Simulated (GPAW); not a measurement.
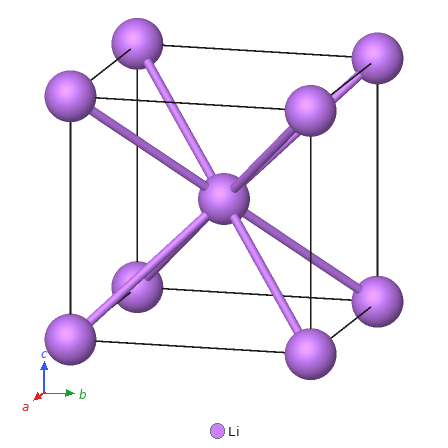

System: Li, space group Im-3m (No. 229). The picture shows the conventional cell.

Structure:
```
CELL_PARAMETERS angstrom
-1.75465 1.75465 1.75465
1.75465 -1.75465 1.75465
1.75465 1.75465 -1.75465
ATOMIC_POSITIONS crystal
Li 0.00000 0.00000 0.00000
```

Calculation (GPAW 26.7.0): PAW DFT in plane waves, on a grid or in atomic orbitals, no spin polarisation; energies at scaled volumes of the given cell, shape and fractions fixed, counted from the fit's minimum, third-order Birch-Murnaghan fit. Level: PW91.

- k mesh: 11×11×11
- occupations: Fermi–Dirac
- smearing width: 0.05 eV
- potentials: PAW data sets made by gpaw setup for the functional
- wave cutoff: 800 eV
- program settings: basis pw

Predict the energy and pressure against volume. The volume takes the values 20.31, 20.74, 21.18, 21.61, 22.04, 22.47, 22.91 Å³/atom.

A third-order Birch–Murnaghan fit gives V0 = 20.39 Å³/atom, B0 = 13.7 GPa and B′ = 3.3. The energy rises from 0.01 meV/atom at volume 20.31 Å³/atom to 11.24 meV/atom at 22.91 Å³/atom. The pressure falls from 0.05 GPa at volume 20.31 Å³/atom to −1.32 GPa at 22.91 Å³/atom.

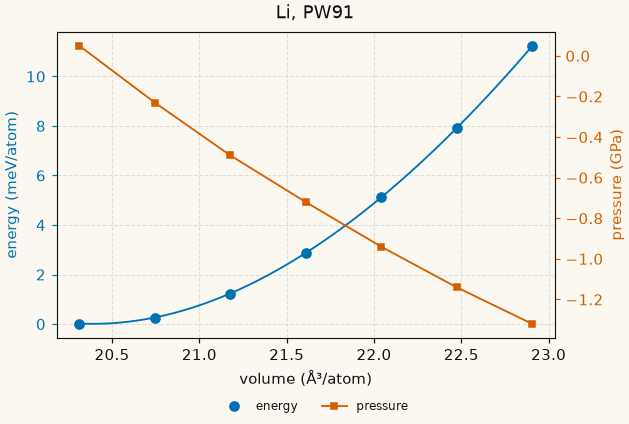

Caveats: the fit and the printed pressures don't fully agree, or the minimum lies near the end of the range.

Cost: a run of the PW91 equation of state behind this took 71 s (wall time) on one thread of AMD EPYC 7571. The host was shared with other jobs.
